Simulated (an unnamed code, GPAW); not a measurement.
# Polarisability and absorbance of two-dimensional PbO2 (model structure)

Wanted: the polarisability per area and the absorbance of a PbO2 (model structure) sheet. The structure is a model built here, which may or may not match a known phase. The cell is first relaxed with the unnamed code.

Method: DFT, PBE, plane-wave PAW (GPAW data sets), scalar-relativistic, RPA, optical limit, in GPAW 26.7.0.

## 1. The structure

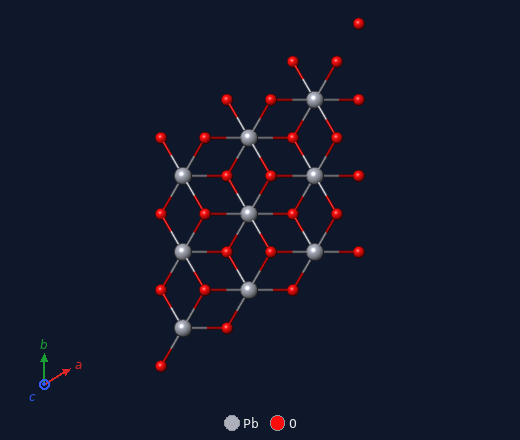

The starting structure, seen from above (lead light grey, oxygen red). 3×3×1 cells are drawn. Bonds to atoms that aren't drawn are left out. Some periodic images of atoms are drawn too.

The cell holds 3 atoms: 1 Pb and 2 O. Cell: a = 3.309 Å, b = 3.309 Å, c = 27.956 Å, α = 90.0°, β = 90.0°, γ = 60.0°. All Sn replaced by Pb in a single layer of SnO2. Vacuum lies along c. The height across the vacuum is the one that the program set for its solve, not the one typed.

## 2. Relaxation

The structure was built or cut out here, so it is relaxed before any spectrum is computed.

This step: DFT, PBE, plane-wave PAW, default files, scalar-relativistic, relaxation (unnamed code).

input.yaml

```yaml
crystal:
  lattice:
    - [3.3093720308, -2.9e-09, 0.0]
    - [1.6546860179, 2.8660002478, 0.0]
    - [0.0, 0.0, 18.03074667]
  atoms:
    - { symbol: Pb, position: [0.3333333333, 0.3333333333, 0.5] }
    - { symbol: O, position: [0.0, 0.0, 0.44237743] }
    - { symbol: O, position: [0.6666666667, 0.6666666667, 0.55762257] }
  periodic: [true, true, false]
kpoints:
  mp_grid: { grid: [8, 8, 1] }
scf:
  occupations: { method: fermi_dirac, width: 0.05 }
hamiltonian:
  xc: pbe
output:
  forces: true
  stress: true
relax:
  f_tol: 0.02
  max_steps: 50
  cell: {}
```

Started as:

```console
$ dft run input.yaml --threads 1 --pin off --max-ram 4096MiB --backend cpu --events-out ev --progress --plain --runs-dir out
```

Numbers of over 12 decimals in the logs are rounded to 6 here.

The program printed:

```text
Warning: crystal.periodic: the lattice vector that does not repeat stood 0.000° off the slab's normal, 18.031 Å along it as the deck builds it. The run solves the slab on a vector along the normal, 27.956 Å long, with every atom where it was (on the deck's vector they left 15.95 Å outside them, and the widest stretch free of ions among them is 1.04 Å). A fractional position that the run reports is one of the run's ce [...]
crystal.periodic: the lattice vector that does not repeat stood 0.000° off the slab's normal, 18.031 Å along it as the deck builds it. The run solves the slab on a vector along the normal, 27.956 Å long, with every atom where it was (on the deck's vector they left 15.95 Å outside them, and the widest stretch free of ions among them is 1.04 Å). A fractional position that the run reports is one of the run's cell, which [...]
Engine: dft, aarch64-unknown-linux-gnu
Pseudopotentials: kind: paw
Pseudopotential: Pb, paw, valence charge 14, recommended cutoff 420 eV (normal), Pb.paw
Pseudopotential: O, paw, valence charge 6, recommended cutoff 420 eV (normal), O.paw
Functional definition: PBE
  parameter kappa = 0.804
  parameter beta = 0.066725
  exchange = pbe_x(kappa = kappa, mu = beta*pi^2/3)
  correlation = pbe_c(beta = beta)
Crystal: 3 atoms, lattice volume = 265.152 Å³
Basis set: ecut = 420 eV, 5253 PW (Γ), exchange–correlation on 48×48×384 points (8 copies of the dense FFT grid, shifted against one another)
Bands: 17, of which v1, the nominal top of the filled ones, is band 13 counted from 1 (12 counted from 0)
Symmetry: 12 space group operations
Space group: P-3m1 (ITA 164), of the structure as read, at distance tolerance 6.4e-5 Å
k-points: 10 of 64
Non-local potential: Pb, projectors of the file, l = 0: 2, l = 1: 2, l = 2: 2, l = 3: 2
Non-local potential: O, projectors of the file, l = 0: 2, l = 1: 2, l = 2: 1
PAW form: soft (Blöchl's): semilocal exchange-correlation on the pseudo side does not see the compensation charge
PAW one-centre angular grid: Pb, 590 points (default); XC on 64 Gauss nodes
PAW one-centre angular grid: O, 110 points (default); XC on 64 Gauss nodes
Initial density: superposition of atomic densities (neutral atoms: chi_scale 0, normalization atom), corrected by the library's trained network
Initial wavefunctions: pseudopotential atomic-orbital guess
Functional: x = pbe(κ = 0.804, μ = 0.219515), c = pbe(β = 0.066725)
SCF iter   1: F=—  HF=-13038.299727 eV  |F-HF|=—  |Δ(HF+E_count)|=         —  Δρ=1.39e-3  dr2=4.36e-3  ethr=1.77e-3  ⟨swp⟩=13.0  Hψ=1670  notcnv=0
preconditioner: auto → none  [insulator: Δε(μ)=1.675 eV  Ē_g=16.777 eV  σ=0.050 eV  W_gap=1.00  n_scr=16 (ndim 8)  ℏωp=11.6 eV  f_vac=0.816  D(μ)=0.00/eV (n_scr^D=0)  ε∞_Penn≈1.5]
SCF iter   2: F=—  HF=-13038.300130 eV  |F-HF|=—  |Δ(HF+E_count)|=   4.03e-4  Δρ=8.38e-4  dr2=1.09e-3  ethr=1.68e-5  ⟨swp⟩=3.8  Hψ=587  notcnv=0
SCF iter   3: F=—  HF=-13038.300288 eV  |F-HF|=—  |Δ(HF+E_count)|=   1.58e-4  Δρ=3.53e-4  dr2=1.85e-4  ethr=4.20e-6  ⟨swp⟩=4.0  Hψ=416  notcnv=0
SCF iter   4: F=—  HF=-13038.300460 eV  |F-HF|=—  |Δ(HF+E_count)|=   1.71e-4  Δρ=1.52e-4  dr2=3.91e-5  ethr=7.13e-7  ⟨swp⟩=3.0  Hψ=365  notcnv=0
SCF iter   5: F=—  HF=-13038.300499 eV  |F-HF|=—  |Δ(HF+E_count)|=   3.93e-5  Δρ=3.81e-5  dr2=2.74e-6  ethr=1.50e-7  ⟨swp⟩=3.3  Hψ=373  notcnv=0
SCF iter   6: F=-13038.300509 eV  HF=-13038.300508 eV  |F-HF|=2.69e-7  |Δ(HF+E_count)|=   9.25e-6  Δρ=3.50e-6  dr2=3.53e-8  ethr=3.85e-10  ⟨swp⟩=7.5  Hψ=1273  notcnv=0
SCF 1 converged in 6 iterations: F = -13038.300509 eV  dr2 = 3.53e-8
  greatest PAW one-centre occupation: 0.988 electrons in one spin orbital (limit 2), on the Pb atom at site 0 (counted from 0), in its partial waves of l = 2
relax step   1: F+E_penalty+E_count = -13038.30050862 eV  Δ(F+E_penalty+E_count) = +0.000e0 eV  max|allowed force component| = 8.318e-1 eV/Å  Δτ_max = 0.0000 Å  P = +6.692 N/m  Ω = 265.152 Å³  fix = [c, alpha, beta]  reactions: c +0.000 N/m  (6 SCF iters, dr2 threshold 1.00e-7 eV, accepted)
Crystal: 3 atoms, lattice volume = 279.366 Å³
Basis set: ecut = 420 eV, 5469 PW (Γ), exchange–correlation on 48×48×384 points (8 copies of the dense FFT grid, shifted against one another)
Initial density: handed on by an earlier stage of this run
Initial wavefunctions: those handed on with the density
iter 1 solved again at ethr=3.38e-4 eV; its pass at ethr=3.10e-3 eV (dr2=8.80e-2 eV) is discarded
SCF iter   1: F=—  HF=-13038.448161 eV  |F-HF|=—  |Δ(HF+E_count)|=         —  Δρ=6.27e-3  dr2=9.14e-2  ethr=3.38e-4  ⟨swp⟩=2.5  Hψ=1575  notcnv=0
preconditioner: auto → none  [insulator: Δε(μ)=1.277 eV  Ē_g=16.232 eV  σ=0.050 eV  W_gap=1.00  n_scr=16 (ndim 8)  ℏωp=11.3 eV  f_vac=0.816  D(μ)=0.00/eV (n_scr^D=0)  ε∞_Penn≈1.5]
SCF iter   2: F=—  HF=-13038.431886 eV  |F-HF|=—  |Δ(HF+E_count)|=   1.63e-2  Δρ=3.76e-3  dr2=3.02e-2  ethr=3.38e-4  ⟨swp⟩=3.3  Hψ=384  notcnv=0
SCF iter   3: F=—  HF=-13038.423747 eV  |F-HF|=—  |Δ(HF+E_count)|=   8.14e-3  Δρ=8.38e-4  dr2=8.61e-4  ethr=1.16e-4  ⟨swp⟩=3.3  Hψ=455  notcnv=0
SCF iter   4: F=—  HF=-13038.423832 eV  |F-HF|=—  |Δ(HF+E_count)|=   8.50e-5  Δρ=2.19e-4  dr2=4.39e-5  ethr=3.31e-6  ⟨swp⟩=3.4  Hψ=383  notcnv=0
SCF iter   5: F=—  HF=-13038.423879 eV  |F-HF|=—  |Δ(HF+E_count)|=   4.73e-5  Δρ=3.53e-5  dr2=1.63e-6  ethr=1.69e-7  ⟨swp⟩=3.0  Hψ=330  notcnv=0
SCF iter   6: F=-13038.423880 eV  HF=-13038.423880 eV  |F-HF|=6.41e-8  |Δ(HF+E_count)|=   9.28e-7  Δρ=6.64e-6  dr2=4.91e-8  ethr=1.15e-9  ⟨swp⟩=8.0  Hψ=952  notcnv=0
SCF 2 converged in 6 iterations: F = -13038.423880 eV  dr2 = 4.91e-8
  greatest PAW one-centre occupation: 0.987 electrons in one spin orbital (limit 2), on the Pb atom at site 0 (counted from 0), in its partial waves of l = 2
relax step   2: F+E_penalty+E_count = -13038.42388022 eV  Δ(F+E_penalty+E_count) = -1.234e-1 eV  max|allowed force component| = 3.463e-2 eV/Å  Δτ_max = 0.0271 Å  P = +0.504 N/m  Ω = 279.366 Å³  energy of the carried Pulay correction = -7.472e-3 eV  fix = [c, alpha, beta]  reactions: c +0.000 N/m  (6 SCF iters, dr2 threshold 3.00e-7 eV, accepted)
Crystal: 3 atoms, lattice volume = 281.207 Å³
Basis set: ecut = 420 eV, 5493 PW (Γ), exchange–correlation on 48×48×384 points (8 copies of the dense FFT grid, shifted against one another)
iter 1 solved again at ethr=2.10e-6 eV; its pass at ethr=3.10e-3 eV (dr2=5.46e-4 eV) is discarded
SCF iter   1: F=—  HF=-13038.423949 eV  |F-HF|=—  |Δ(HF+E_count)|=         —  Δρ=4.32e-4  dr2=5.60e-4  ethr=2.10e-6  ⟨swp⟩=4.0  Hψ=1447  notcnv=0
preconditioner: auto → none  [insulator: Δε(μ)=1.298 eV  Ē_g=16.264 eV  σ=0.050 eV  W_gap=1.00  n_scr=16 (ndim 8)  ℏωp=11.3 eV  f_vac=0.815  D(μ)=0.00/eV (n_scr^D=0)  ε∞_Penn≈1.5]
SCF iter   2: F=—  HF=-13038.423851 eV  |F-HF|=—  |Δ(HF+E_count)|=   9.82e-5  Δρ=3.03e-4  dr2=1.67e-4  ethr=2.10e-6  ⟨swp⟩=3.1  Hψ=331  notcnv=0
SCF iter   3: F=—  HF=-13038.423819 eV  |F-HF|=—  |Δ(HF+E_count)|=   3.21e-5  Δρ=8.72e-5  dr2=1.29e-5  ethr=6.44e-7  ⟨swp⟩=3.5  Hψ=340  notcnv=0
SCF iter   4: F=—  HF=-13038.423818 eV  |F-HF|=—  |Δ(HF+E_count)|=   4.11e-7  Δρ=2.59e-5  dr2=7.28e-7  ethr=4.95e-8  ⟨swp⟩=3.4  Hψ=374  notcnv=0
SCF iter   5: F=-13038.423819 eV  HF=-13038.423819 eV  |F-HF|=9.42e-9  |Δ(HF+E_count)|=   3.39e-7  Δρ=3.11e-6  dr2=1.71e-8  ethr=1.15e-9  ⟨swp⟩=7.5  Hψ=858  notcnv=0
SCF 3 converged in 5 iterations: F = -13038.423819 eV  dr2 = 1.71e-8
relax step   3: F+E_penalty+E_count = -13038.42381855 eV  Δ(F+E_penalty+E_count) = +6.167e-5 eV  max|allowed force component| = 2.278e-2 eV/Å  Δτ_max = 0.0041 Å  P = +0.040 N/m  Ω = 281.207 Å³  energy of the carried Pulay correction = -8.412e-3 eV  fix = [c, alpha, beta]  reactions: c +0.000 N/m  (5 SCF iters, dr2 threshold 3.00e-7 eV, accepted)
[...]
relax step   4: F+E_penalty+E_count = -13038.42391737 eV  Δ(F+E_penalty+E_count) = -9.882e-5 eV  max|allowed force component| = 2.816e-3 eV/Å  Δτ_max = 0.0029 Å  P = -0.005 N/m  Ω = 281.117 Å³  energy of the carried Pulay correction = -8.366e-3 eV  fix = [c, alpha, beta]  reactions: c -0.000 N/m  (5 SCF iters, dr2 threshold 3.24e-8 eV, accepted)
[...]
relax step   5: F+E_penalty+E_count = -13038.43617271 eV  Δ(F+E_penalty+E_count) = -1.226e-2 eV  max|allowed force component| = 1.735e-3 eV/Å  Δτ_max = 0.0000 Å  P = +0.225 N/m  Ω = 281.117 Å³  fix = [c, alpha, beta]  reactions: c +0.000 N/m  stress off target by 2.25e-1 N/m on what of the cell is left free  SCF on the basis re-selected at this cell (its energy is not comparable with the rows above)  (7 SCF iters)
[...]
relax step   6: F+E_penalty+E_count = -13038.43595968 eV  Δ(F+E_penalty+E_count) = +2.130e-4 eV  max|allowed force component| = 3.705e-4 eV/Å  Δτ_max = 0.0028 Å  P = +0.023 N/m  Ω = 282.062 Å³  energy of the carried Pulay correction = -4.804e-4 eV  fix = [c, alpha, beta]  reactions: c +0.000 N/m  (5 SCF iters, dr2 threshold 8.66e-8 eV, accepted)
iter 1 solved again at ethr=5.25e-8 eV; its pass at ethr=3.10e-3 eV (dr2=1.37e-5 eV) is discarded
SCF iter   1: F=—  HF=-13038.436213 eV  |F-HF|=—  |Δ(HF+E_count)|=         —  Δρ=2.05e-5  dr2=7.67e-8  ethr=5.25e-8  ⟨swp⟩=7.3  Hψ=2530  notcnv=0
preconditioner: auto → none  [insulator: Δε(μ)=1.287 eV  Ē_g=16.233 eV  σ=0.050 eV  W_gap=1.00  n_scr=16 (ndim 8)  ℏωp=11.3 eV  f_vac=0.815  D(μ)=0.00/eV (n_scr^D=0)  ε∞_Penn≈1.5]
SCF iter   2: F=—  HF=-13038.436353 eV  |F-HF|=—  |Δ(HF+E_count)|=   1.40e-4  Δρ=9.98e-6  dr2=1.83e-8  ethr=2.95e-10  ⟨swp⟩=4.0  Hψ=446  notcnv=0
SCF iter   3: F=—  HF=-13038.436418 eV  |F-HF|=—  |Δ(HF+E_count)|=   6.59e-5  Δρ=2.82e-6  dr2=1.31e-8  ethr=7.05e-11  ⟨swp⟩=4.2  Hψ=447  notcnv=0
SCF iter   4: F=—  HF=-13038.436423 eV  |F-HF|=—  |Δ(HF+E_count)|=   4.83e-6  Δρ=6.47e-7  dr2=2.24e-10  ethr=5.03e-11  ⟨swp⟩=3.7  Hψ=370  notcnv=0
SCF iter   5: F=-13038.436425 eV  HF=-13038.436424 eV  |F-HF|=1.46e-7  |Δ(HF+E_count)|=   1.14e-6  Δρ=1.23e-7  dr2=8.47e-12  ethr=1.00e-12  ⟨swp⟩=8.8  Hψ=1437  notcnv=0
SCF 7 converged in 5 iterations: F = -13038.436425 eV  dr2 = 8.47e-12
relax step   7: F+E_penalty+E_count = -13038.43642456 eV  Δ(F+E_penalty+E_count) = -4.649e-4 eV  max|allowed force component| = 3.981e-4 eV/Å  Δτ_max = 0.0000 Å  P = +0.027 N/m  Ω = 282.062 Å³  fix = [c, alpha, beta]  reactions: c +0.000 N/m  stress off target by 2.66e-2 N/m on what of the cell is left free  SCF on the basis re-selected at this cell (its energy is not comparable with the rows above)  (5 SCF iters)
basis re-selected at this cell: Δ(F+E_penalty+E_count) = -4.649e-4 eV, ΔP = +0.003 N/m vs the last step (what re-selecting the basis moved, of the pressure what is left beyond the Pulay correction that the steps carried, after the strain that the cell walked since its last selection, with what the two solves' SCF thresholds leave and, on support functions, any second-order correction that the steps lacked; it is no m [...]
SCF converged after 5 iterations
Free energy (F): -13038.436425 eV
Harris-Foulkes:  -13038.436424 eV  (|F-HF|=1.46e-7)
Internal energy: -13038.436424 eV  (E = F + TS)
E sigma→0 (E₀):  -13038.436424 eV
Entropy (-TS):   -0.000001 eV (-0.000 meV/atom)
Fermi energy:    -7.365865 eV
--- Per-component energies (eV) ---
  E_band       = -449.364644
  E_kinetic    = 637.328762
  E_local      = -37910.524761  (includes V_loc(G=0)·N_el)
  E_nonlocal   = 451.105854
  E_hartree    = 18554.749243
  E_xc         = -363.148167
  E_vxc        = -314.665932  (∫ρ·V_xc dr)
  E_paw        = -10731.708130  (= ΣΔE_a)
  E_vpaw       = -422.111593  (= ΣTr[D̂ρ^β])
  E_aug_tail   = 0.004720  (compensation charges beyond the density's cutoff)
  E_ewald      = 16323.756055
  E_smearing   = -0.000001  (= −TS)
  E_closure    = 0.000000  (closes the sum)
  Σ components = -13038.436425   (vs F -13038.436425, Δ=0.00e0)
--- Forces (eV/Å), atoms counted from 1 ---
  atom   1  Pb    -0.00000000     0.00000000     0.00000000
  atom   2  O     -0.00000000     0.00000000     0.00039805
  atom   3  O      0.00000000    -0.00000000    -0.00039805
  max |Σ_I F_I| component: 1.85e-17 eV/Å
--- 2D stress c σ (N/m, compression-positive) ---
        0.026630       0.000000       0.000000
        0.000000       0.026630      -0.000000
        0.000000      -0.000000       0.000000
  P = ½ c Tr σ = 0.0266 N/m
--- Relaxed structure (5 steps of the walk, 5 accepted, 2 SCFs on fresh bases) ---
  F+E_penalty+E_count = -13038.43642456 eV   max|allowed force component| = 3.981e-4 eV/Å   (the final SCF, on the basis selected at the relaxed cell)
  cell:  # Å, volume = 282.0621 Å³
    - [3.413267, -2.9842106686830684e-9, 0]
    - [1.706633, 2.955976, 0]
    - [0, 0, 27.955912]
  atoms:
    - { symbol: Pb, position: [0.333333, 0.333333, 0.322485] }
    - { symbol: O, position: [4.444805133485256e-19, 0, 0.284500] }
    - { symbol: O, position: [0.666667, 0.666667, 0.360471] }
```

It took 21 s on 1 thread of Arm Neoverse V1, shared host; peak memory 0.44 GiB.

With the open boundary the program solves in a cell lengthened to 28.0 Å along the normal; volumes below are of that cell.

The steps of the relaxation:

| step | energy less that of the first step (eV) | largest force component (eV/Å) | volume (Å³) |
| --- | --- | --- | --- |
| 1 | 0.0000 | 0.8318 | 265.15 |
| 2 | -0.1234 | 0.0346 | 279.37 |
| 3 | -0.1233 | 0.0228 | 281.21 |
| 4 | -0.1234 | 0.0028 | 281.12 |
| 5* | -0.1357 | 0.0017 | 281.12 |
| 6 | -0.1355 | 0.0004 | 282.06 |
| 7* | -0.1359 | 0.0004 | 282.06 |

Relaxation steps marked * repeat the geometry before them on a plane-wave basis chosen anew for their cell, so energy and pressure can jump there.

The run keeps the 12 symmetry operations that it works with, so distortions that break them were not tested.

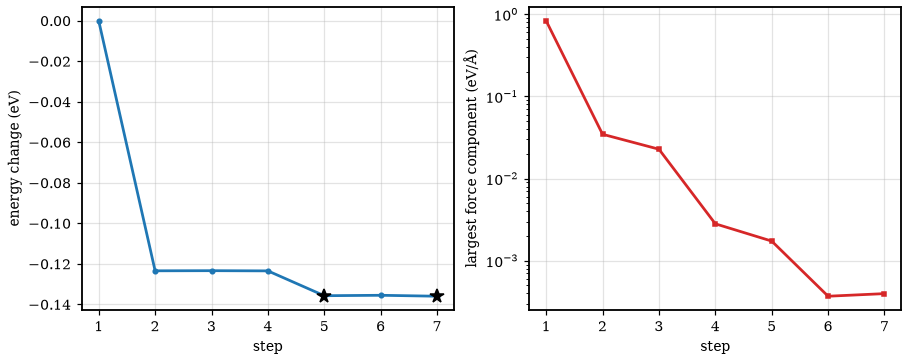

Energy and largest force along the relaxation. Stars mark steps on a basis chosen anew.

| cell as run | before | after | change |
| --- | --- | --- | --- |
| a (Å) | 3.309 | 3.413 | +3.1 % |
| b (Å) | 3.309 | 3.413 | +3.1 % |

The atoms that moved most (Å, along periodic axes as changes of fractional coordinates times the final cell, across vacuum about the mean position):

| atom | dx | dy | dz | length |
| --- | --- | --- | --- | --- |
| O3 | 0.000 | 0.000 | 0.023 | 0.023 |
| O2 | 0.000 | 0.000 | -0.023 | 0.023 |

The relaxed structure:

```cif
data_structure
_symmetry_space_group_name_H-M 'P 1'
_symmetry_Int_Tables_number 1
_cell_length_a 3.4133
_cell_length_b 3.4133
_cell_length_c 27.9559
_cell_angle_alpha 90.000
_cell_angle_beta 90.000
_cell_angle_gamma 60.000
_cell_volume 282.06
loop_
_atom_site_label
_atom_site_type_symbol
_atom_site_fract_x
_atom_site_fract_y
_atom_site_fract_z
_atom_site_occupancy
Pb1 Pb 0.33333 0.33333 0.32249 1
O2 O 0.00000 0.00000 0.28450 1
O3 O 0.66667 0.66667 0.36047 1
```

The relaxation ends with a largest force component of 4.0e-4 eV/Å.

(Continued in part 2 of 2.)

[Machine, clock and banner lines and Python warnings are left out of the logs.]

[Logs are printed without paths, hosts, clocks, repeated set-up lines and the standing remarks that a program may print on its own settings, such as how far it seeks lower states.]

[Hosts, paths, dates, database ids (printed as entryN), source tags and the programs' standing remarks are cut or masked in the printed files.]
